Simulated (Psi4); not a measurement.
# SVWN5/def2-TZVP run of CH2N2 (cyanamide)

What is the energy change on altering one bond length of CH2N2 (cyanamide) at SVWN5/def2-TZVP? 

The calculation is run with Psi4 1.11.

**The experiment to reproduce.**

NIST CCCBDB quotes, for the gas: dipole moment 4.32 D.

The results are compared with them further down.

## (1) Starting point

CH2N2: 5 atoms, total charge 0, spin state singlet. As SMILES, `N#CN`. The coordinates come from a PBE0-D4/def2-TZVP relaxation.

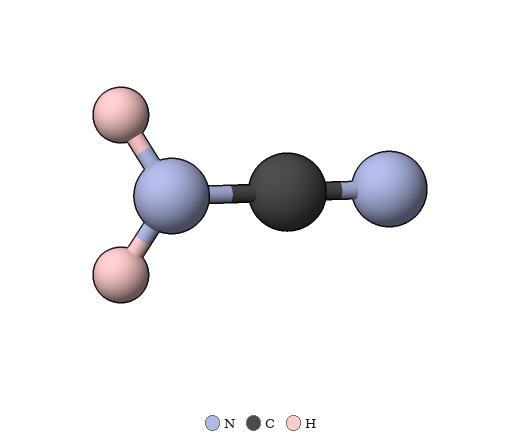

The structure, seen from a chosen angle (nitrogen light blue, carbon dark grey, hydrogen pink).

## (2) Energy and forces at SVWN5/def2-TZVP

Contents of ch2n2.xyz:

```xyz
5
CH2N2
N      0.447810    -1.270520     1.345510
C      0.216740    -0.523780     0.496350
N     -0.007960     0.313840    -0.518670
H     -0.900000     0.205110    -0.976640
H      0.243420     1.275350    -0.346570
```

Contents of run.py:

```python
import psi4

psi4.set_memory('2200 MB')
psi4.set_num_threads(1)
psi4.set_output_file('output.dat', False)

with open('ch2n2.xyz') as f:
    atoms = ''.join(f.readlines()[2:])
m = psi4.geometry('0 1\n' + atoms + 'symmetry c1')

options = {'basis': 'def2-TZVP', 'reference': 'rks', 'puream': True, 'e_convergence': 1e-09, 'd_convergence': 1e-08, 'scf_type': 'pk', 'dft_radial_points': 99, 'dft_spherical_points': 590}
psi4.set_options(options)

E, wfn = psi4.gradient('scf', dft_functional={"name": "SVWN5", "x_functionals": {"LDA_X": {}}, "c_functionals": {"LDA_C_VWN": {}}}, return_wfn=True)
psi4.oeprop(wfn, 'MULLIKEN_CHARGES', 'DIPOLE', 'QUADRUPOLE', title='SCF')
print('gradient / Eh bohr^-1')
print(E.np.round(6))
print(f'energy = {wfn.energy():.10f} Eh')
```

Launch:

```bash
python run.py
```

output.dat:

```text
[...]
  Running in c1 symmetry.
[...]
  Nuclear repulsion =   59.596520300164052
[...]
  Multiplicity = 1
[...]
  Nalpha       = 11
  Nbeta        = 11
[...]
    Number of basis functions: 105
[...]
   @RKS iter   1:  -147.22338330900124   -7.47265e-02   9.10935e-03 ADIIS/DIIS
[...]
   @RKS iter  11:  -147.60500070783897   -3.63514e-11   4.45996e-09 DIIS
[...]
    Orbital Energies [Eh]
    ---------------------
    Doubly Occupied:
       1A    -13.925928     2A    -13.849173     3A     -9.843479
       4A     -0.891620     5A     -0.806971     6A     -0.560208
       7A     -0.523479     8A     -0.371096     9A     -0.309518
      10A     -0.307819    11A     -0.250305
[...]
  @RKS Final Energy:  -147.60500070783897
   => Energetics <=
    Nuclear Repulsion Energy =             59.5965203001640518
    One-Electron Energy =                -318.3888929239417962
    Two-Electron Energy =                 129.8271080857327888
    DFT Exchange-Correlation Energy =     -18.6397361697940092
    Empirical Dispersion Energy =           0.0000000000000000
    VV10 Nonlocal Energy =                  0.0000000000000000
    Total Energy =                       -147.6050007078389683
[...]
  -Total Gradient:
     Atom            X                  Y                   Z
    ------   -----------------  -----------------  -----------------
       1       -0.003271627072     0.010475797950    -0.011855644480
       2        0.003575695156    -0.013480484722     0.016405814521
       3       -0.005424972884     0.011194109598    -0.009184934787
       4        0.008241804592     0.001220369751     0.005447772313
       5       -0.003120894080    -0.009409679590    -0.000813209738
[...]
 Multipole Moments:
 ------------------------------------------------------------------------------------
     Multipole            Electronic (a.u.)      Nuclear  (a.u.)        Total (a.u.)
 ------------------------------------------------------------------------------------
 L = 1.  Multiply by 2.5417464519 to convert [e a0] to [Debye]
 Dipole X            :          0.3263797           -0.9770188           -0.6506391
 Dipole Y            :         -0.8548066            2.1997462            1.3449395
 Dipole Z            :          0.8596695           -1.9634884           -1.1038188
 Magnitude           :                                                    1.8575817
 L = 2.  Multiply by 1.3450342976 to convert [e a0^2] to [Debye ang]
 Quadrupole XX       :        -19.1422090            6.9188388          -12.2233702
 Quadrupole XY       :         11.5278288          -11.3142290            0.2135998
[...]
  Mulliken Charges: (a.u.)
   Center  Symbol    Alpha    Beta     Spin     Total
       1     N     3.47660  3.47660  0.00000  0.04680
       2     C     3.10731  3.10731  0.00000 -0.21462
       3     N     3.69948  3.69948  0.00000 -0.39895
       4     H     0.35831  0.35831  0.00000  0.28338
       5     H     0.35831  0.35831  0.00000  0.28339
   Total alpha = 11.00000, Total beta = 11.00000, Total charge = -0.00000
```

The script printed:

```text
gradient / Eh bohr^-1
[[-0.003272  0.010476 -0.011856]
 [ 0.003576 -0.01348   0.016406]
 [-0.005425  0.011194 -0.009185]
 [ 0.008242  0.00122   0.005448]
 [-0.003121 -0.00941  -0.000813]]
energy = -147.6050007078 Eh
```

It took 16 s on 1 thread of AMD EPYC 7R43 (Zen 3), shared host; peak memory 0.64 GiB.

## (3) The distorted shape: a single-point energy at SVWN5/def2-TZVP

Contents of calc.inp:

```
memory 2200 mb

molecule geom {
  0 1
  N      0.515226    -1.521827     1.650041
  C      0.284156    -0.775087     0.800881
  N     -0.007960     0.313840    -0.518670
  H     -0.900000     0.205110    -0.976640
  H      0.243420     1.275350    -0.346570
  symmetry c1
  no_reorient
  no_com
}

set globals {
  basis                def2-TZVP
  puream               true
  e_convergence        1e-09
  d_convergence        1e-08
  scf_type             pk
  dft_radial_points    99
  dft_spherical_points 590
}

e_tot, wfn = energy('scf', dft_functional={"name": "SVWN5", "x_functionals": {"LDA_X": {}}, "c_functionals": {"LDA_C_VWN": {}}}, return_wfn=True)
oeprop(wfn, 'DIPOLE', 'WIBERG_LOWDIN_INDICES', 'MULLIKEN_CHARGES')
print_variables()
```

Launch:

```bash
psi4 calc.inp calc.out -n 1
```

calc.out:

```text
[...]
  Running in c1 symmetry.
[...]
  Nuclear repulsion =   53.547370519131967
[...]
  Multiplicity = 1
[...]
  Nalpha       = 11
  Nbeta        = 11
[...]
    Number of basis functions: 105
[...]
   @RKS iter   1:  -147.16834992221391   -3.54814e-01   8.99803e-03 DIIS/ADIIS
[...]
   @RKS iter  12:  -147.52975820896830   -2.33058e-11   7.50490e-09 DIIS
[...]
    Orbital Energies [Eh]
    ---------------------
    Doubly Occupied:
       1A    -13.934495     2A    -13.881233     3A     -9.879469
       4A     -0.844282     5A     -0.806650     6A     -0.491394
       7A     -0.489424     8A     -0.342373     9A     -0.333752
      10A     -0.331177    11A     -0.263056
[...]
  @RKS Final Energy:  -147.52975820896830
   => Energetics <=
    Nuclear Repulsion Energy =             53.5473705191319667
    One-Electron Energy =                -306.3441248989815335
    Two-Electron Energy =                 123.7316590058163399
    DFT Exchange-Correlation Energy =     -18.4646628349350657
    Empirical Dispersion Energy =           0.0000000000000000
    VV10 Nonlocal Energy =                  0.0000000000000000
    Total Energy =                       -147.5297582089683033
[...]
 Multipole Moments:
 ------------------------------------------------------------------------------------
     Multipole            Electronic (a.u.)      Nuclear  (a.u.)        Total (a.u.)
 ------------------------------------------------------------------------------------
 L = 1.  Multiply by 2.5417464519 to convert [e a0] to [Debye]
 Dipole X            :         -9.2951228            8.6912624           -0.6038604
 Dipole Y            :         23.1388263          -21.9699011            1.1689251
 Dipole Z            :        -22.4357598           21.5460393           -0.8897204
 Magnitude           :                                                    1.5882808
[...]
  Mulliken Charges: (a.u.)
   Center  Symbol    Alpha    Beta     Spin     Total
       1     N     3.47661  3.47661  0.00000  0.04678
       2     C     3.05477  3.05477  0.00000 -0.10953
       3     N     3.74882  3.74882  0.00000 -0.49763
       4     H     0.35990  0.35990  0.00000  0.28019
       5     H     0.35990  0.35990  0.00000  0.28020
   Total alpha = 11.00000, Total beta = 11.00000, Total charge =  0.00000
  Wiberg Bond Indices using Orthogonal Lowdin Orbitals:
[...]
```

Wall time 14 s (1 thread of AMD EPYC 7R43 (Zen 3), shared host); peak memory 0.63 GiB.

## (4) What came out

At SVWN5/def2-TZVP:

| quantity | value |
| --- | --- |
| first shape: total energy | -147.60500 Eh |
| first shape: dipole moment | 4.72 D |
| first shape: HOMO energy | -6.81 eV |
| first shape: LUMO energy | -0.73 eV |
| first shape: HOMO–LUMO gap | 6.08 eV |
| first shape: largest force on an atom | 1.107 eV/Å |
| distorted shape: total energy | -147.52976 Eh |
| distorted shape: dipole moment | 4.04 D |
| distorted shape: HOMO energy | -7.16 eV |
| distorted shape: LUMO energy | -2.90 eV |
| distorted shape: HOMO–LUMO gap | 4.26 eV |
| energy change with the C2–N3 bond stretched from 1.335 to 1.736 Å | 2.047 eV |

What this shows: With the C2–N3 bond stretched from 1.335 to 1.736 Å the energy rises by 2.05 eV (47 kcal/mol). The first shape isn't relaxed at this level, so the change isn't measured from a minimum. The largest force (first shape) is 1.11 eV/Å: the shape isn't a stationary point for this species at this level. Mulliken charges (first shape) run from -0.40 on N3 to +0.28 on H5; they depend strongly on the basis. Experiment gives 4.32 D for the dipole moment (NIST CCCBDB), so the computed value is 0.40 D (9 %) too high.
